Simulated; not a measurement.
# How many bands does the GW gap of Sr2TaGaO6 (I4/m) need?

Aim: see how the G0W0 gap of Sr2TaGaO6 (I4/m) on LDA moves with empty bands and screening cutoff, and what each rung costs.

Main program and level: unnamed code; G0W0 on LDA, plane waves, PAW.

**1. The starting structure**

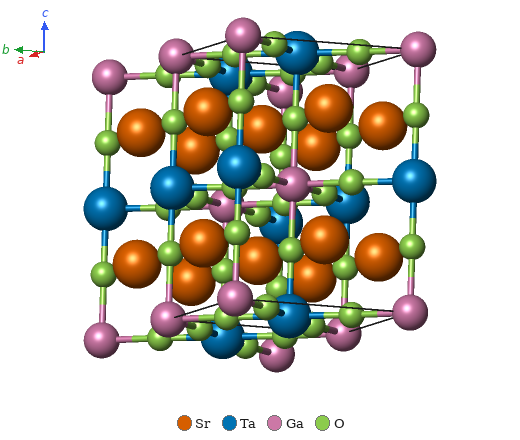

The starting structure, seen from a free direction (strontium orange, tantalum blue, gallium pink, oxygen green). 2×1×1 cells are drawn. This picture shows the conventional cell, with its axes. Some periodic images of atoms are drawn too.

The cell and positions come from the Crystallography Open Database and are kept as given unless a step says otherwise. Spin-orbit coupling is left out unless a step names it.

**2. 321 empty bands, screening to 110 eV**

Now the one-shot GW correction: screening in the RPA, then the self-energy of the levels asked for. This step takes hard PAW files.

input.yaml

```yaml
crystal:
  lattice:
    - [-2.787695, 2.787695, 3.94745]
    - [2.787695, -2.787695, 3.94745]
    - [2.787695, 2.787695, -3.94745]
  atoms:
    - { symbol: Sr, position: [0.75, 0.25, 0.5] }
    - { symbol: Sr, position: [0.25, 0.75, 0.5] }
    - { symbol: Ta, position: [0.5, 0.5, 0.0] }
    - { symbol: Ga, position: [0.0, 0.0, 0.0] }
    - { symbol: O, position: [0.2499, 0.2499, 0.0] }
    - { symbol: O, position: [0.7501, 0.7501, 0.0] }
    - { symbol: O, position: [0.2327, 0.2671, 0.4998] }
    - { symbol: O, position: [0.2671, 0.7673, 0.0344] }
    - { symbol: O, position: [0.7673, 0.7329, 0.5002] }
    - { symbol: O, position: [0.7329, 0.2327, 0.9656] }
kpoints:
  mp_grid: { grid: [4, 4, 4] }
hamiltonian:
  xc: lda
  pseudopotentials: { kind: paw, source: dft }
scf:
  occupations: { method: fixed }
gw:
  n_empty_bands: 321
  ecut_chi: 110.0
  qp_bands: [v3, c3]
  qp_kpoints: band_edges
  screening: { model: contour_deformation }
```

The run is started by

```console
dft run input.yaml --threads 4 --pin off --max-ram 138240MiB --backend cuda --events-out ev --progress --plain --runs-dir out --devices 1 --max-vram 26GiB
```

Numbers of over 12 decimals in the logs are rounded to 6 here.

The program printed:

```text
GPUs: using 1 of 1 available (devices: 1).
Engine: dft, x86_64-unknown-linux-gnu
Pseudopotentials: kind: paw
Pseudopotential: Sr, paw, valence charge 10, recommended cutoff 350 eV (normal), Sr.paw
Pseudopotential: Ta, paw, valence charge 27, recommended cutoff 520 eV (normal), Ta.paw
Pseudopotential: Ga, paw, valence charge 21, recommended cutoff 1020 eV (normal), Ga.paw
Pseudopotential: O, paw, valence charge 6, recommended cutoff 930 eV (normal), O.paw
Functional definition: SPW92
  exchange = slater_x
  correlation = pw_c
device memory: the entry about to start is reckoned to put 6.4 GiB on a device that reports 72.3 GiB free (of which the cap on the GPU budget leaves the run 26.0 GiB)
GPU FFT provider: cuFFT
GPU libraries: cuBLAS 13.8.2, cuFFT 12.4.0, cuSOLVER 12.3.4
Crystal: 10 atoms, lattice volume = 122.706 Å³
Basis set: ecut = 1020 eV, 9185 PW (Γ)
Bands: 63, of which v1, the nominal top of the filled ones, is band 52 counted from 1 (51 counted from 0)
Symmetry: 8 space group operations
Space group: I4/m (ITA 87), of the structure as read, at distance tolerance 5.0e-5 Å
k-points: 14 of 64
Non-local potential: Sr, projectors of the file, l = 0: 2, l = 1: 2, l = 2: 2, l = 3: 1
Non-local potential: Ta, projectors of the file, l = 0: 3, l = 1: 3, l = 2: 2, l = 3: 3
Non-local potential: Ga, projectors of the file, l = 0: 3, l = 1: 3, l = 2: 3, l = 3: 2
Non-local potential: O, projectors of the file, l = 0: 2, l = 1: 2, l = 2: 1
PAW form: soft (Blöchl's): semilocal exchange-correlation on the pseudo side does not see the compensation charge
PAW frozen core: Sr, regenerated for the run's functional, and the local potential with it (the file was generated under x = pbe(κ = 0.804, μ = 0.219515), c = pbe(β = 0.066725))
PAW frozen core: Ta, regenerated for the run's functional, and the local potential with it (the file was generated under x = pbe(κ = 0.804, μ = 0.219515), c = pbe(β = 0.066725))
PAW frozen core: Ga, regenerated for the run's functional, and the local potential with it (the file was generated under x = pbe(κ = 0.804, μ = 0.219515), c = pbe(β = 0.066725))
PAW frozen core: O, regenerated for the run's functional, and the local potential with it (the file was generated under x = pbe(κ = 0.804, μ = 0.219515), c = pbe(β = 0.066725))
PAW one-centre angular grid: Sr, 194 points (default); XC on 64 Gauss nodes
PAW one-centre angular grid: Ta, 590 points (default); XC on 96 Gauss nodes
PAW one-centre angular grid: Ga, 590 points (default); XC on 64 Gauss nodes
PAW one-centre angular grid: O, 110 points (default); XC on 64 Gauss nodes
Initial density: superposition of atomic densities (chi_scale 0.1, normalization cell, long waves kept (reshape's long-wave potential 0.01 eV rms))
Initial wavefunctions: pseudopotential atomic-orbital guess
GPU buffer pool allocated for 373248 grid points (all kernels)
GPU transforms: local potential and band sums: pruned to the plane-wave sphere, on 64×64×64
Functional: x = slater, c = lda
SCF iter   1: F=—  HF=-35106.105582 eV  |F-HF|=—  |Δ(HF+E_count)|=         —  Δρ=8.40e-2  dr2=7.20e0  ethr=3.10e-3  ⟨swp⟩=5.6  Hψ=2888  notcnv=0  defer=108
preconditioner: auto → Resta (q_TF=auto, 2.654 Å⁻¹)  ε∞=4.3  [insulator: Δε(μ)=2.990 eV  Ē_g=17.036 eV  n_scr=50 (ndim 8)  ℏωp=30.7 eV  f_vac=0.000  ε∞_Penn≈4.3]
SCF iter   2: F=—  HF=-35104.361890 eV  |F-HF|=—  |Δ(HF+E_count)|=    1.74e0  Δρ=3.22e-2  dr2=1.08e0  ethr=3.10e-3  ⟨swp⟩=3.9  Hψ=1955  notcnv=0  defer=113
SCF iter   3: F=—  HF=-35104.053189 eV  |F-HF|=—  |Δ(HF+E_count)|=   3.09e-1  Δρ=1.75e-2  dr2=3.23e-1  ethr=1.04e-3  ⟨swp⟩=2.9  Hψ=1453  notcnv=0  defer=116
SCF iter   4: F=—  HF=-35103.951365 eV  |F-HF|=—  |Δ(HF+E_count)|=   1.02e-1  Δρ=4.12e-3  dr2=1.60e-2  ethr=3.11e-4  ⟨swp⟩=3.1  Hψ=1565  notcnv=0  defer=121
SCF iter   5: F=—  HF=-35103.948669 eV  |F-HF|=—  |Δ(HF+E_count)|=   2.70e-3  Δρ=2.02e-3  dr2=2.59e-3  ethr=1.53e-5  ⟨swp⟩=3.4  Hψ=1668  notcnv=0  defer=126
SCF iter   6: F=—  HF=-35103.947609 eV  |F-HF|=—  |Δ(HF+E_count)|=   1.06e-3  Δρ=6.29e-4  dr2=2.23e-4  ethr=2.49e-6  ⟨swp⟩=2.0  Hψ=1560  notcnv=0  defer=125
SCF iter   7: F=—  HF=-35103.947589 eV  |F-HF|=—  |Δ(HF+E_count)|=   2.08e-5  Δρ=1.22e-4  dr2=1.21e-5  ethr=2.14e-7  ⟨swp⟩=2.0  Hψ=1412  notcnv=0  defer=121
SCF iter   8: F=—  HF=-35103.947593 eV  |F-HF|=—  |Δ(HF+E_count)|=   3.96e-6  Δρ=8.14e-5  dr2=3.65e-6  ethr=1.16e-8  ⟨swp⟩=2.0  Hψ=1476  notcnv=0  defer=109
SCF iter   9: F=—  HF=-35103.947592 eV  |F-HF|=—  |Δ(HF+E_count)|=   9.61e-7  Δρ=2.07e-5  dr2=3.21e-7  ethr=3.51e-9  ⟨swp⟩=2.0  Hψ=1524  notcnv=0  defer=109
SCF iter  10: F=-35103.947592 eV  HF=-35103.947592 eV  |F-HF|=1.30e-8  |Δ(HF+E_count)|=   5.89e-8  Δρ=6.69e-6  dr2=3.04e-8  ethr=9.62e-11  ⟨swp⟩=14.7  Hψ=4797  notcnv=0
SCF 1 converged in 10 iterations: F = -35103.947592 eV  dr2 = 3.04e-8
  greatest PAW one-centre occupation: 0.997 electrons in one spin orbital (limit 2), on the Ta atom at site 2 (counted from 0), in its partial waves of l = 3
device memory: the entry about to start is reckoned to put 7.7 GiB (of the 7.9 GiB reckoned in all, the device holds 0.2 GiB already) on a device that reports 72.1 GiB free (of which the cap on the GPU budget leaves the run 25.8 GiB)
NSCF: frozen V_eff on 14 k-points
the band table was solved once the SCF had ended and its energy, with any forces and stress, was formed, with the checks that follow a solve (3725 applications of the Hamiltonian). They found nothing against the state; the energy, forces and stress were not computed again (output.eigenvalues in the input reference)
device memory: the entry about to start is reckoned to put 7.8 GiB on a device that reports 72.2 GiB free (of which the cap on the GPU budget leaves the run 26.0 GiB)
NSCF: frozen V_eff on 14 k-points
G₀W₀ screening: q 1/14
[... further progress lines ...]
device memory: the entry about to start is reckoned to put 1.4 GiB on a device that reports 56.6 GiB free (of which the cap on the GPU budget leaves the run 26.0 GiB)
NSCF: frozen V_eff on 1 k-points
device memory: the entry about to start is reckoned to put 1.4 GiB on a device that reports 56.6 GiB free (of which the cap on the GPU budget leaves the run 26.0 GiB)
NSCF: frozen V_eff on 1 k-points
SCF converged after 10 iterations
Free energy (F): -35103.947592 eV
Harris-Foulkes:  -35103.947592 eV  (|F-HF|=1.30e-8)
Internal energy: -35103.947592 eV  (E = F + TS)
E sigma→0 (E₀):  -35103.947592 eV
Fermi energy:    10.537762 eV
--- Per-component energies (eV) ---
  E_band       = -1050.822793
  E_kinetic    = 3270.989829
  E_local      = -24300.095889  (includes V_loc(G=0)·N_el)
  E_nonlocal   = 5184.627670
  E_hartree    = 8586.896875
  E_xc         = -1688.170930
  E_vxc        = -1575.838445  (∫ρ·V_xc dr)
  E_paw        = -15039.326969  (= ΣΔE_a)
  E_vpaw       = -804.305168  (= ΣTr[D̂ρ^β])
  E_aug_tail   = 0.000636  (compensation charges beyond the density's cutoff)
  E_ewald      = -11123.147777
  E_core_change = 4.278962  (= ΣΔE_core)
  E_smearing   = -0.000000  (= −TS)
  E_closure    = -0.000000  (closes the sum)
  Σ components = -35103.947592   (vs F -35103.947592, Δ=0.00e0)
--- Band table (eV; the first three rows and the last of 14) ---
  k-point 0: bands = [... 48 lower, 9.9733, 10.4547, 10.5378, 10.5378, 14.5155, 14.5155, 14.5448, 15.6182, ... 7 higher]
  k-point 1: bands = [... 48 lower, 9.6614, 9.9851, 9.9971, 10.5084, 14.5970, 15.1155, 15.1333, 16.4720, ... 7 higher]
  k-point 2: bands = [... 48 lower, 9.0988, 9.5856, 9.5887, 10.4733, 14.6978, 15.3279, 15.7327, 16.0594, ... 7 higher]
  k-point 13: bands = [... 48 lower, 9.0190, 9.6229, 9.6229, 10.4467, 14.7122, 15.6844, 15.7422, 15.7422, ... 7 higher]
--- G₀W₀: contour deformation, 6 samples at zero and on the imaginary axis and 1 off it, 64 q-points, 321 empty bands' worth ---
  eigenvalues of the whole cell's RPA ε∞ on this k-mesh (on a slab, of 1 + 4πα/V) = 4.4481, 4.4481, 4.4640; static W/v taken at q = 0 is 0.224546
  gw.qp_kpoints: band_edges: 14 of 14 stored k-points solved, in 1 pass; an edge of the gap read off the rows below is read off those points alone
    ik  band        ε_KS         Σx   Σc(E_QP)       V_xc       Z   E_QP_lin       E_QP  E_QP is
     0    50     10.4547   -25.8847     4.5889   -20.8541  0.7573    10.0106    10.0130  root
     0    51     10.5378   -26.0761     4.6096   -21.0333  0.7571    10.1023    10.1046  root
     0    52     10.5378   -26.0761     4.6096   -21.0333  0.7571    10.1023    10.1046  root
     0    53     14.5155   -13.0887    -4.4777   -18.9065  0.8059    15.8734    15.8556  root
     0    54     14.5155   -13.0887    -4.4777   -18.9065  0.8059    15.8734    15.8556  root
     0    55     14.5448   -13.1259    -4.4928   -18.9614  0.8054    15.9055    15.8875  root
     1    50      9.9851   -25.6652     4.6057   -20.5772  0.7567     9.4998     9.5028  root
     1    51      9.9971   -25.6994     4.6080   -20.6097  0.7567     9.5124     9.5154  root
     1    52     10.5084   -26.0135     4.6098   -20.9663  0.7570    10.0686    10.0710  root
     1    53     14.5970   -13.0880    -4.6302   -19.0702  0.8049    15.9678    15.9489  root
     1    54     15.1155   -14.3789    -4.4974   -20.2910  0.7929    16.5527    16.5301  root
     1    55     15.1333   -14.3610    -4.5072   -20.2837  0.7926    16.5714    16.5487  root
     2    50      9.5856   -25.7976     4.5703   -20.7399  0.7577     9.0951     9.0982  root
     2    51      9.5887   -25.7883     4.5650   -20.7368  0.7577     9.0990     9.1022  root
     2    52     10.4733   -25.9328     4.6056   -20.8855  0.7570    10.0291    10.0315  root
     2    53     14.6978   -13.2087    -4.7838   -19.3586  0.8031    16.0841    16.0638  root
     2    54     15.3279   -14.7891    -4.5087   -20.8361  0.8025    16.8904    16.8661  root
     2    55     15.7327   -15.4314    -4.6989   -21.6242  0.7795    17.2559    17.2265  root
     3    50     10.1447   -25.6370     4.5899   -20.5765  0.7568     9.6713     9.6741  root
     3    51     10.1766   -25.6563     4.5944   -20.5943  0.7568     9.7062     9.7090  root
     3    52     10.3409   -25.8832     4.6319   -20.7932  0.7561     9.8802     9.8828  root
     3    53     14.7385   -13.4377    -4.5625   -19.3644  0.8020    16.1221    16.1027  root
     3    54     14.7916   -13.3529    -4.5202   -19.2408  0.8016    16.1789    16.1593  root
     3    55     14.8271   -13.3928    -4.5168   -19.2831  0.8008    16.2204    16.2005  root
[...]
12    54     15.1577   -14.0711    -4.6791   -20.1640  0.7937    16.5948    16.5715  root
    12    55     15.7367   -15.4560    -4.6966   -21.6465  0.7793    17.2601    17.2306  root
    13    50      9.6229   -25.8014     4.5675   -20.7490  0.7576     9.1349     9.1380  root
    13    51      9.6229   -25.8014     4.5675   -20.7490  0.7576     9.1349     9.1380  root
    13    52     10.4467   -25.9264     4.5956   -20.8883  0.7571    10.0019    10.0043  root
    13    53     14.7122   -13.2561    -4.7847   -19.4080  0.8026    16.0997    16.0793  root
    13    54     15.6844   -14.6029    -4.4780   -20.7050  0.8159    17.3320    17.3085  root
    13    55     15.7422   -15.4803    -4.6991   -21.6737  0.7791    17.2661    17.2366  root
```

Run time: 53 s. Hardware: 1 × NVIDIA H100 80GB HBM3 (shared by 3 runs) with 4 threads of AMD EPYC 7R13 (Zen 3), shared host; peak memory 2.4 GiB.

In the SCF lines HF is the Harris–Foulkes energy and dr2 the Hartree energy of the density residual, in eV; the loop may stop once dr2 is under the threshold and the program's other checks hold. Hψ counts applications of the Hamiltonian.

Numbers from this step:

- bands summed: 373
- RPA ε∞ on this mesh (eigenvalues): 4.448, 4.448, 4.464
- plane waves in the screening matrix: 331
- q-points in the mesh: 64
- G0W0 gap on the mesh: 5.751 eV
- k of the valence top: 0, 0, 0
- k of the conduction bottom: 0, 0, 0
- starting gap on the mesh: 3.978 eV
- Z at the valence top: 0.7571
- Z at the conduction bottom: 0.8059
- least direct G0W0 gap on the computed points: 5.751 eV

The gap on the mesh goes from 3.98 eV to 5.75 eV, a correction of +1.77 eV. Between the two edge states, bare exchange in place of the xc potential would open the gap by 10.86 eV, and correlation takes back 9.09 eV.

**3. 729 empty bands, screening to 190 eV**

Another rung: the empty bands reach about as high as the screening cutoff, so the two stay in balance.

input.yaml, as its differences from that of step 2:

```diff
@@ -24,4 +24,4 @@
 gw:
-  n_empty_bands: 321
-  ecut_chi: 110.0
+  n_empty_bands: 729
+  ecut_chi: 190.0
   qp_bands: [v3, c3]
```

The program printed:

```text
GPUs: using 1 of 1 available (devices: 1).
[...]
GPU FFT provider: cuFFT
GPU libraries: cuBLAS 13.8.2, cuFFT 12.4.0, cuSOLVER 12.3.4
Crystal: 10 atoms, lattice volume = 122.706 Å³
Basis set: ecut = 1020 eV, 9185 PW (Γ)
Bands: 63, of which v1, the nominal top of the filled ones, is band 52 counted from 1 (51 counted from 0)
Symmetry: 8 space group operations
[...]
k-points: 14 of 64
[...]
GPU buffer pool allocated for 373248 grid points (all kernels)
[...]
SCF iter   1: F=—  HF=-35106.105582 eV  |F-HF|=—  |Δ(HF+E_count)|=         —  Δρ=8.40e-2  dr2=7.20e0  ethr=3.10e-3  ⟨swp⟩=5.6  Hψ=2888  notcnv=0  defer=108
[...]
SCF iter  10: F=-35103.947592 eV  HF=-35103.947592 eV  |F-HF|=1.30e-8  |Δ(HF+E_count)|=   5.89e-8  Δρ=6.69e-6  dr2=3.04e-8  ethr=9.62e-11  ⟨swp⟩=14.7  Hψ=4797  notcnv=0
SCF 1 converged in 10 iterations: F = -35103.947592 eV  dr2 = 3.04e-8
[...]
NSCF: frozen V_eff on 14 k-points
[...]
G₀W₀ screening: q 1/14
[... further progress lines ...]
[...]
SCF converged after 10 iterations
Free energy (F): -35103.947592 eV
[...]
Internal energy: -35103.947592 eV  (E = F + TS)
E sigma→0 (E₀):  -35103.947592 eV
Fermi energy:    10.537762 eV
[...]
--- Band table (eV; the first three rows and the last of 14) ---
  k-point 0: bands = [... 48 lower, 9.9733, 10.4547, 10.5378, 10.5378, 14.5155, 14.5155, 14.5448, 15.6182, ... 7 higher]
  k-point 1: bands = [... 48 lower, 9.6614, 9.9851, 9.9971, 10.5084, 14.5970, 15.1155, 15.1333, 16.4720, ... 7 higher]
  k-point 2: bands = [... 48 lower, 9.0988, 9.5856, 9.5887, 10.4733, 14.6978, 15.3279, 15.7327, 16.0594, ... 7 higher]
  k-point 13: bands = [... 48 lower, 9.0190, 9.6229, 9.6229, 10.4467, 14.7122, 15.6844, 15.7422, 15.7422, ... 7 higher]
[...]
bands read: the sum over 781 bands ends inside a degenerate multiplet in 1 slot, whose members it reads at an even weight; the widest, k=13: bands 781 to 782 (counted from 1) at 1/2 each
[...]
0    50     10.4547   -25.8847     4.2837   -20.8541  0.7525     9.7007     9.7078  root
     0    51     10.5378   -26.0761     4.2994   -21.0333  0.7522     9.7874     9.7944  root
     0    52     10.5378   -26.0761     4.2994   -21.0333  0.7522     9.7874     9.7944  root
     0    53     14.5155   -13.0887    -4.6843   -18.9065  0.8036    15.6615    15.6491  root
     0    54     14.5155   -13.0887    -4.6843   -18.9065  0.8036    15.6615    15.6491  root
     0    55     14.5448   -13.1259    -4.6998   -18.9614  0.8032    15.6930    15.6804  root
     1    50      9.9851   -25.6652     4.3128   -20.5772  0.7521     9.2017     9.2099  root
     1    51      9.9971   -25.6994     4.3150   -20.6097  0.7521     9.2143     9.2224  root
[...]
13    52     10.4467   -25.9264     4.2900   -20.8883  0.7523     9.6915     9.6987  root
    13    53     14.7122   -13.2561    -4.9914   -19.4080  0.8004    15.8870    15.8726  root
    13    54     15.6844   -14.6029    -4.7514   -20.7050  0.8130    17.0508    17.0352  root
    13    55     15.7422   -15.4803    -4.9689   -21.6737  0.7758    16.9859    16.9667  root
```

It took 84 s on 1 × NVIDIA H100 80GB HBM3 (shared by 3 runs) with 4 threads; peak memory 4.2 GiB; 2.6 min of CPU time.

This step gave:

| Item | Value |
| --- | --- |
| bands summed | 781 |
| RPA ε∞ on this mesh (eigenvalues) | 4.437, 4.437, 4.454 |
| plane waves in the screening matrix | 725 |
| q-points in the mesh | 64 |
| G0W0 gap on the mesh | 5.855 eV |
| k of the valence top | 0, 0, 0 |
| k of the conduction bottom | 0, 0, 0 |
| starting gap on the mesh | 3.978 eV |
| Z at the valence top | 0.7522 |
| Z at the conduction bottom | 0.8036 |
| least direct G0W0 gap on the computed points | 5.855 eV |

Against the run with 4×4×4 mesh, 321 empty bands, screening to 110 eV, hard PAW files, the gap moves by +0.10 eV.

**4. 1236 empty bands, screening to 270 eV**

input.yaml, as its differences from that of step 3:

```diff
@@ -24,4 +24,4 @@
 gw:
-  n_empty_bands: 729
-  ecut_chi: 190.0
+  n_empty_bands: 1236
+  ecut_chi: 270.0
   qp_bands: [v3, c3]
```

The program printed:

```text
GPUs: using 1 of 1 available (devices: 1).
[...]
GPU FFT provider: cuFFT
GPU libraries: cuBLAS 13.8.2, cuFFT 12.4.0, cuSOLVER 12.3.4
Crystal: 10 atoms, lattice volume = 122.706 Å³
Basis set: ecut = 1020 eV, 9185 PW (Γ)
Bands: 63, of which v1, the nominal top of the filled ones, is band 52 counted from 1 (51 counted from 0)
Symmetry: 8 space group operations
[...]
k-points: 14 of 64
[...]
1    51      9.9971   -25.6994     4.1469   -20.6097  0.7501     9.0421     9.0544  root
[...]
13    52     10.4467   -25.9264     4.1146   -20.8883  0.7502     9.5121     9.5233  root
    13    53     14.7122   -13.2561    -5.1004   -19.4080  0.7996    15.7752    15.7637  root
    13    54     15.6844   -14.6029    -4.8979   -20.7050  0.8121    16.9008    16.8886  root
    13    55     15.7422   -15.4803    -5.1161   -21.6737  0.7746    16.8340    16.8195  root
[key lines of the parts left out:]
SCF converged after 10 iterations
Free energy (F): -35103.947592 eV
Fermi energy:    10.537762 eV
```

It took 3.2 min on 1 × NVIDIA H100 80GB HBM3 (shared by 3 runs) with 4 threads; peak memory 7.6 GiB; 6.5 min of CPU time.

This step gave:

| Item | Value |
| --- | --- |
| bands summed | 1288 |
| RPA ε∞ on this mesh (eigenvalues) | 4.427, 4.427, 4.443 |
| plane waves in the screening matrix | 1243 |
| G0W0 gap on the mesh | 5.924 eV |
| k of the valence top | 0, 0, 0 |
| k of the conduction bottom | 0, 0, 0 |
| starting gap on the mesh | 3.978 eV |
| least direct G0W0 gap on the computed points | 5.924 eV |

Against the run with 4×4×4 mesh, 729 empty bands, screening to 190 eV, hard PAW files, the gap moves by +0.07 eV.

[end of part 1 of 2]

[Paths, hosts, dates, memory and timing lines, banners, echoed tables and standing remarks are left out of the program output.]

[Logs are printed without paths, hosts, clocks, repeated set-up lines and the standing remarks that a program may print on its own settings, such as how far it seeks lower states.]

[Runs of the session that timed out or met a known fault of the program may be left out.]

[Cells called generated may have been cut or substituted from an entry of the Crystallography Open Database or the Materials Project.]

[Hosts, paths, dates, database ids (printed as entryN), source tags and the programs' standing remarks are cut or masked in the printed files.]
